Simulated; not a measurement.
**Ge₁₂Sb₈Te₂₃Se: single-point calculation (part 1 of 2)**

The run: single-point calculation of Ge₁₂Sb₈Te₂₃Se (defect cell, 44 atoms in the cell). Method and program: DFT PBE, scalar-relativistic, plane waves, PAW, spin-polarised.

The structure derives from a Materials Project entry. Figures and captions count atoms from 1; the log counts them from 0 in places.

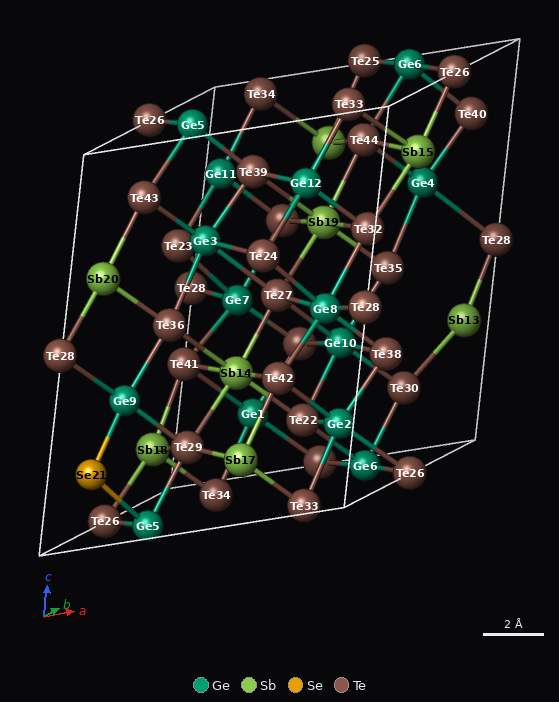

The structure (ball-and-stick view of the cell of the calculation, seen slightly off an axis; atoms are numbered from 1 in the order of the input). An atom can appear more than once, as a periodic image.

Input:
```yaml
crystal:
  lattice:
    - [-2.642225, 6.09615, 8.154663]
    - [-2.642225, -6.09615, 8.154663]
    - [10.918211, 0.0, 8.154663]
  atoms:
    - { symbol: Ge, position: [0.3113937574, 0.8471488121, 0.1735545871] }
    - { symbol: Ge, position: [0.8137137709, 0.3364043994, 0.1749522107] }
    - { symbol: Ge, position: [0.3038570427, 0.3252023042, 0.6939706461] }
    - { symbol: Ge, position: [0.8015140376, 0.8252308176, 0.6948409907] }
    - { symbol: Ge, position: [0.2447628927, 0.2602444383, 0.0015775666] }
    - { symbol: Ge, position: [0.7414283801, 0.7580058969, 0.0080137967] }
    - { symbol: Ge, position: [0.2504993494, 0.766747657, 0.4775341758] }
    - { symbol: Ge, position: [0.7528240747, 0.2674440546, 0.4805679862] }
    - { symbol: Ge, position: [0.1562525084, 0.174688501, 0.3387081708] }
    - { symbol: Ge, position: [0.6504087839, 0.6694725088, 0.3396280975] }
    - { symbol: Ge, position: [0.1745725755, 0.7014380914, 0.8132682263] }
    - { symbol: Ge, position: [0.6722211634, 0.1968858363, 0.8141898647] }
    - { symbol: Sb, position: [0.9394530989, 0.9498108058, 0.313667558] }
    - { symbol: Sb, position: [0.4103457318, 0.4372147293, 0.3326940599] }
    - { symbol: Sb, position: [0.9299306969, 0.4495431771, 0.8198977369] }
    - { symbol: Sb, position: [0.4236665559, 0.9452296463, 0.8194237725] }
    - { symbol: Sb, position: [0.5905446088, 0.1147884458, 0.1488961125] }
    - { symbol: Sb, position: [0.0863359437, 0.6143385202, 0.1513706763] }
    - { symbol: Sb, position: [0.5758699326, 0.6069951701, 0.6594291847] }
    - { symbol: Sb, position: [0.0692275144, 0.1021065707, 0.6650713544] }
    - { symbol: Se, position: [0.1118069319, 0.0770828223, 0.1760646676] }
    - { symbol: Te, position: [0.593594005, 0.5734823294, 0.1697854379] }
    - { symbol: Te, position: [0.1079429539, 0.5847891708, 0.6612985016] }
    - { symbol: Te, position: [0.6030233108, 0.0811343864, 0.6618336959] }
    - { symbol: Te, position: [0.5009979204, -0.0258514086, 0.009477754] }
    - { symbol: Te, position: [0.00876087, 0.4791736401, 0.0044219972] }
    - { symbol: Te, position: [0.5035437225, 0.4736664053, 0.5087525731] }
    - { symbol: Te, position: [0.0061193145, -0.0245906149, 0.5026045286] }
    - { symbol: Te, position: [0.3253286433, 0.3149134589, 0.1782733283] }
    - { symbol: Te, position: [0.8204965695, 0.8124376079, 0.1829410854] }
    - { symbol: Te, position: [0.341550539, 0.8408656536, 0.6528488373] }
    - { symbol: Te, position: [0.8367827545, 0.3363575393, 0.6577459918] }
    - { symbol: Te, position: [0.7642833979, 0.2461321361, -0.0081582031] }
    - { symbol: Te, position: [0.2600822238, 0.7467617592, -0.0057843193] }
    - { symbol: Te, position: [0.7554970092, 0.7291224531, 0.5039982914] }
    - { symbol: Te, position: [0.2561552825, 0.2276483689, 0.5057585447] }
    - { symbol: Te, position: [0.4201113618, 0.8996177591, 0.3266736155] }
    - { symbol: Te, position: [0.9192608798, 0.3992099963, 0.3254365387] }
    - { symbol: Te, position: [0.4100293417, 0.3917138227, 0.842299371] }
    - { symbol: Te, position: [0.9100109369, 0.8944529839, 0.8421522897] }
    - { symbol: Te, position: [0.1478645576, 0.6427439204, 0.3516046959] }
    - { symbol: Te, position: [0.6708804977, 0.1520069424, 0.3358889538] }
    - { symbol: Te, position: [0.15664469, 0.1485823863, 0.8495916781] }
    - { symbol: Te, position: [0.6607145015, 0.6512630074, 0.8475503352] }
magnetization:
  spin_polarized: true
basis:
  ecutwfc: 420
  fft_grid_basis: typed
kpoints:
  mp_grid: { grid: [1, 1, 1] }
hamiltonian:
  xc: pbe
  pseudopotentials: { kind: paw }
scf:
  occupations: { method: gaussian, width: 0.05 }
  n_extra_bands: 16
output:
  forces: true
  stress: false
  eigenvalues: true
  bader: false
  write_density: false
  volumetric_format: npy
  populations: true
  band_densities:
    - { e_range: [-1.03, -0.42] }
    - { e_range: [0.42, 1.03] }
    - { e_range: [-1.4, -0.4] }
  dos:
    e_range: [-30, 8]
    de: 0.02
    method: { smearing: { sigma: 0.03, scheme: gaussian } }
    projected: { site_lists: { Ge: [Ge], Sb: [Sb], Se: [Se], Te: [Te] } }
checkpoint:
  read: start.run
  write: ck
  compress: false
  write_wavefunctions: false
  write_every: 100000
```

Run on 8 threads of Arm Neoverse V1, 24 GiB of memory available, shared host.

Launch command:
```bash
dft run input.yaml --threads 8 --pin off --max-ram 16384MiB --backend cpu --events-out ev --progress --plain --runs-dir out
```

What the program printed:
```
Warning: checkpoint.read: spin seed differs: saved a4b278dc0702…, current e16c3c26a139…; the loaded state replaces the seed-built initial guess (but the starting_ns of a DFT+U solve that opens without the state's occupation matrices), so the run may converge into the producing seed's basin, or, where the symmetry group that follows from this deck's starting moments and starting_ns does not hold the saved magnetisation, lose that magnetisation at its first build. Where atoms have moved since the state was saved, this difference can also decide whether moments are moved with them. A self-consistent run of this deck without the state starts from its starting moments and, under a DFT+U term, its starting_ns
scf.n_extra_bands = 16 over 336 filled bands (N_el = 672.0): the run solves 352 bands
Engine: dft, aarch64-unknown-linux-gnu
Pseudopotentials: kind: paw
Pseudopotential: Ge, paw, valence charge 14, recommended cutoff 420 eV (normal), Ge.paw
Pseudopotential: Sb, paw, valence charge 15, recommended cutoff 420 eV (normal), Sb.paw
Pseudopotential: Se, paw, valence charge 16, recommended cutoff 420 eV (normal), Se.paw
Pseudopotential: Te, paw, valence charge 16, recommended cutoff 420 eV (normal), Te.paw
Functional definition: PBE
  parameter kappa = 0.804
  parameter beta = 0.06672455060314922
  exchange = pbe_x(kappa = kappa, mu = beta*pi^2/3)
  correlation = pbe_c(beta = beta)
Crystal: 44 atoms, lattice volume = 1348.234 Å³
Basis set: ecut = 420 eV, 26395 PW (Γ), exchange–correlation on 144×144×192 points (8 copies of the dense FFT grid, shifted against one another)
Bands: 352, of which v1, the nominal top of the filled ones, is band 336 counted from 1 (335 counted from 0)
Symmetry: 1 space group operations
Space group: P1 (ITA 1), of the structure as read, at distance tolerance 1.1e-4 Å
k-points: 1
Non-local potential: Ge, projectors of the file, l = 0: 2, l = 1: 2, l = 2: 3, l = 3: 1
Non-local potential: Sb, projectors of the file, l = 0: 2, l = 1: 2, l = 2: 2, l = 3: 2
Non-local potential: Se, projectors of the file, l = 0: 2, l = 1: 2, l = 2: 3, l = 3: 1
Non-local potential: Te, projectors of the file, l = 0: 2, l = 1: 2, l = 2: 2, l = 3: 2
PAW form: soft (Blöchl's): semilocal exchange-correlation on the pseudo side does not see the compensation charge
PAW one-centre angular grid: Ge, 590 points (default); XC on 64 Gauss nodes
PAW one-centre angular grid: Sb, 590 points (default); XC on 64 Gauss nodes
PAW one-centre angular grid: Se, 590 points (default); XC on 64 Gauss nodes
PAW one-centre angular grid: Te, 590 points (default); XC on 64 Gauss nodes
Initial density: read from a saved state, or passed on in memory by an earlier SCF of this step, an earlier step, the calling program or the single point that the run made first
Stability of the state it starts from, as read at its close in the collinear treatment: not read negative (Ritz values of 1 − χ₀K, real part plus size of imaginary part, from 0.94 to 0.97, by its mixing steps under no symmetry); its run was given moments
Initial wavefunctions: pseudopotential atomic-orbital guess
Functional: x = pbe(κ = 0.804, μ = 0.2195149727645171), c = pbe(β = 0.06672455060314922)
iter 1 solved again at ethr=1.21e-7 eV; its pass at ethr=3.10e-3 eV (dr2=8.10e-4 eV) is discarded
SCF iter   1: F=—  HF=-269424.489982 eV  |F-HF|=—  |Δ(HF+E_count)|=         —  Δρ=5.43e-7 (↑5.03e-7 ↓5.43e-7)  dr2=3.33e-8  dr2_m=4.23e-10  M=0.000 μB ∫|m|=0.000 μB  β_m=0.30  ethr=1.21e-7  ⟨swp⟩=4.0  Hψ=4944  notcnv=0
eigensolver tolerance schedule: the retry pair's looser diagonalisation over-reported the residual by 24302.14 of it (diagonalisation noise at 17.30 of the residual, at the tolerance the schedule requests for it); recorded, not acted on — ethr = c·dr2/N_el stays at c = 1.0e-1
preconditioner: auto → Resta (q_TF=auto, 2.429 Å⁻¹)  ε∞=6.8  [insulator: Δε(μ)=0.859 eV  Ē_g=6.394 eV  σ=0.050 eV  W_gap=1.00  n_scr=320 (ndim 8)  ℏωp=15.4 eV  f_vac=0.037  D(μ)=0.00/eV (n_scr^D=0)  ε∞_Penn≈6.8]
spin=Collinear: Resta preconditioning applied to the charge; magnetization (m = ρ↑ − ρ↓) channel mixes plain (no charge-response kernel on spin).
SCF iter   2: F=—  HF=-269424.490347 eV  |F-HF|=—  |Δ(HF+E_count)|=   3.65e-4  Δρ=4.11e-7 (↑3.98e-7 ↓4.11e-7)  dr2=1.89e-8  dr2_m=2.52e-10  M=0.000 μB ∫|m|=0.000 μB  β_m=0.50  ethr=4.96e-12  ⟨swp⟩=9.0  Hψ=3872  notcnv=0
SCF iter   3: F=-269424.490347 eV  HF=-269424.490347 eV  |F-HF|=1.39e-8  |Δ(HF+E_count)|=   1.39e-8  Δρ=2.69e-7 (↑2.69e-7 ↓2.62e-7)  dr2=9.18e-9  dr2_m=7.99e-11  M=0.000 μB ∫|m|=0.000 μB  ethr=2.81e-12  ⟨swp⟩=1.0  Hψ=1559  notcnv=0
SCF 1 converged in 3 iterations: F = -269424.490347 eV  dr2 = 9.18e-9
  greatest PAW one-centre occupation: 1.000 electrons in one spin orbital (limit 2), on the Se atom at site 20 (counted from 0), in its partial waves of l = 2
NSCF: frozen V_eff on 1 k-points
SCF converged after 3 iterations
Magnetization: 0.0000 μB (336.0000 up, 336.0000 down)
Absolute magnetization: 0.0000 μB (∫|ρ↑−ρ↓|, with the PAW one-centre terms)
Spin contamination: 0.0000 ħ² per cell (⟨S²⟩ above its minimum at these occupations)
Per-site moments (μB) at R_I (Å): [(-9.505072317310643e-7, 1.0859581499596502), (-1.8810739929130045e-6, 1.1511390597649493), (-2.0338833355545786e-8, 1.17037525278371), (-3.212106238315573e-8, 1.1649048027521391), (-1.765755277347041e-6, 1.1420235026763803), (-3.8007712609295905e-8, 1.1511661449116202), (5.209974613346717e-8, 1.1344540550556916), (7.711982539642146e-8, 1.1345307034998493), (-1.4726912344155987e-6, 1.1646911873145314), (8.032676121418349e-9, 1.160156347276289), (4.262896780498825e-8, 1.167059963367356), (3.292124874497957e-8, 1.1505049992014584), (-1.3048205596826551e-6, 1.0978937970154667), (2.8928320466982094e-9, 1.1929458444885395), (1.5386399636338107e-7, 1.1818457806778049), (7.747341099650088e-8, 1.184397934613865), (1.115473038154283e-7, 1.1578406353339032), (1.6270143108962577e-7, 1.160496585774177), (1.5872032574232276e-7, 1.149708106393979), (2.068195026112324e-7, 1.1742493351408674), (-1.442129762389378e-6, 1.0859581499596502), (7.777678993231829e-7, 1.1511390597649493), (-2.3571191032656212e-7, 1.17037525278371), (-1.9949551187987935e-7, 1.1649048027521391), (5.031331751451247e-7, 1.1511661449116202), (8.398478261698037e-7, 1.1454299374535786), (6.495433518721236e-8, 1.1596355506223113), (7.941402177333792e-7, 1.1498791012285827), (1.1311642422287721e-6, 1.174277398740606), (1.9592795603608885e-7, 1.1735732310981055), (-8.437893792333892e-8, 1.167059963367356), (-8.80313543223663e-8, 1.1505049992014584), (6.283884063773453e-8, 1.1578406353339032), (8.507776154100592e-9, 1.160496585774177), (8.180535906881767e-8, 1.149708106393979), (5.555073388726184e-7, 1.1869146749834816), (5.721003246769944e-7, 1.1344540550556916), (1.1260543765896116e-6, 1.1345307034998493), (6.474403911561613e-7, 1.1420235026763803), (-1.4564174599365672e-8, 1.1780843087050092), (2.5345845853465346e-7, 1.1929458444885395), (1.1151691630419605e-6, 1.2055002368637604), (2.82235722226386e-7, 1.1984113632888016), (-7.134117629243866e-8, 1.1690804269068988)]
Free energy (F): -269424.490347 eV
Harris-Foulkes:  -269424.490347 eV  (|F-HF|=1.39e-8)
Internal energy: -269424.490347 eV  (E = F + TS)
E sigma→0 (E₀):  -269424.490347 eV
Fermi energy:    8.619586 eV
--- Per-component energies (eV) ---
  E_band       = -9804.227467
  E_kinetic    = 7225.725344
  E_local      = -76308.745094  (includes V_loc(G=0)·N_el)
  E_nonlocal   = 128.274768
  E_hartree    = 39639.427300
  E_xc         = -4967.667877
  E_vxc        = -4022.259227  (∫ρ·V_xc dr)
  E_paw        = -169918.571979  (= ΣΔE_a)
  E_vpaw       = -16106.077208  (= ΣTr[D̂ρ^β])
  E_aug_tail   = -0.001188  (compensation charges beyond the density's cutoff)
  E_ewald      = -65222.931621
  E_smearing   = -0.000000  (= −TS)
  E_closure    = 0.000000  (closes the sum)
  Σ components = -269424.490347   (vs F -269424.490347, Δ=0.00e0)
```

The run behind this (44 atoms in its input, 3 SCF iterations) needed 33 s (wall time) on 8 threads of Arm Neoverse V1. The machine was shared, and the program was a development build.
